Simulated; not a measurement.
The compound is PtCl2 (Pnnm).

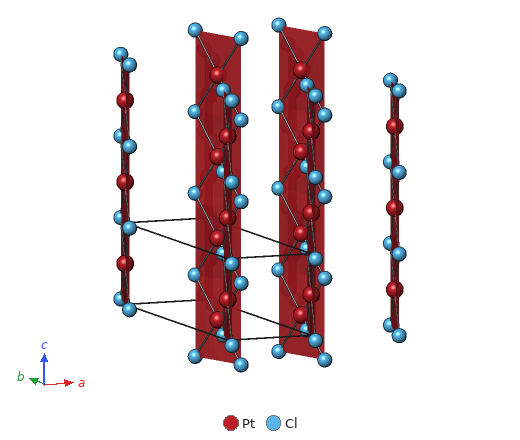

The structure (platinum red, chlorine blue). 2×1×3 cells are drawn. Some periodic images of atoms are drawn too.

```xyz
6
Lattice="-0.7164 -0.7164 3.6233 -7.6330 -7.6330 -3.0186 2.4265 -2.4265 0.0000" Properties=species:S:1:pos:R:3 pbc="T T T"
Pt    1.2132   -1.2132    0.0000
Pt   -4.1747   -4.1747    0.3024
Cl   -7.2520   -7.2520    0.6047
Cl   -3.8998   -6.3263   -0.5027
Cl   -1.0975   -1.0975    0.0000
Cl   -2.0232   -4.4497    1.1074
```

The cell and positions are those that the Materials Project relaxed with its own functionals (PBE, PBE+U or r2SCAN), kept fixed. Spin-orbit coupling is left out unless a run names it. PAW set soft_2, made with PBE.

A constrained-RPA run (non-magnetic LDA; Pt d, bands v8 to c2, 4×2×6 mesh, medium accuracy) builds 10 functions on bands 4.3 eV wide, with 16.0 electrons in the window. The bare on-site interaction is 11.4 eV and the bare J 0.35 eV.

What U and J survive the screening?

On the Pt d shell, U = 3.52 eV (31 % of the bare value), U′ = 2.79 eV, J = 0.26 eV.

The parent state is non-magnetic and the interaction static (zero frequency); U depends on the window and the orbitals, so it belongs to this model alone. Spin-orbit coupling, which is strong for atoms this heavy, is left out.

The run (SCF and constrained RPA, LDA, PtCl2, 6 atoms, k-mesh 8×2×6, cutoff 420 eV, screening k-mesh 4×2×6) took 21 min on 4 threads of Arm Neoverse V2, shared host.

[Paths, hosts, dates, memory and timing lines, banners, echoed tables and standing remarks are left out of the program output.]

[Logs are printed without paths, hosts, clocks, repeated set-up lines and the standing remarks that a program may print on its own settings, such as how far it seeks lower states.]

[Runs of the session that timed out or met a known fault of the program may be left out.]

[Hosts, paths, dates, database ids (printed as entryN), source tags and the programs' standing remarks are cut or masked in the printed files.]
